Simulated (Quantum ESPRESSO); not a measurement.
# BAs: infrared lines

BAs (space group F4̄3m, No. 216); a = 4.748 Å. Zone-centre modes computed with LDA in Quantum ESPRESSO, at the computed lattice constants. Each line is drawn with a width of 6 cm⁻¹, chosen for the plot; the lines are those of transverse modes, and the longitudinal ones of polar modes lie higher.

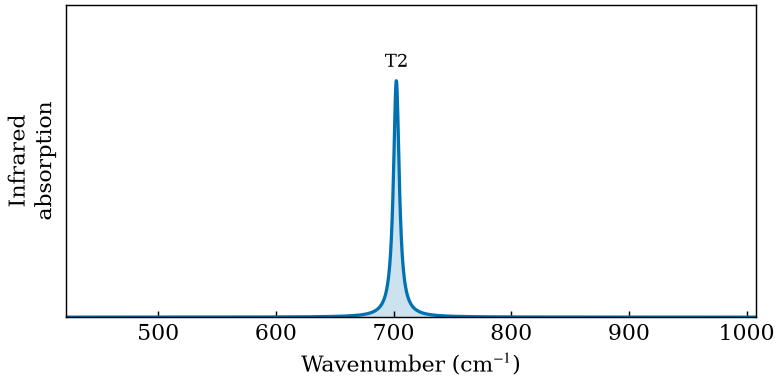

With two atoms in the primitive cell there are 3 optical modes. The two transverse ones lie at 702.4 cm⁻¹; the longitudinal one is lifted by its electric field.

Measured cost of this study's runs, whether or not they are used above (LDA, BAs, 2 atoms, k-mesh 8×8×8, cutoff 40 Ry), on shared hosts:

| program | run | hardware | wall time |
| --- | --- | --- | --- |
| Quantum ESPRESSO's pw.x | SCF | 4 MPI ranks of Intel Xeon at 2.70GHz | 3.3 s |
| Quantum ESPRESSO's ph.x | phonons by linear response | 4 MPI ranks of Intel Xeon at 2.70GHz | 22 s |
| Quantum ESPRESSO's dynmat.x | zone-centre modes, IR and Raman | 1 thread of Intel Xeon at 2.70GHz | 1.7 s |

Each time is that of one step. Some steps read the files of earlier runs, which need not all be listed here.

[This study's Quantum ESPRESSO runs used version 7.5.]
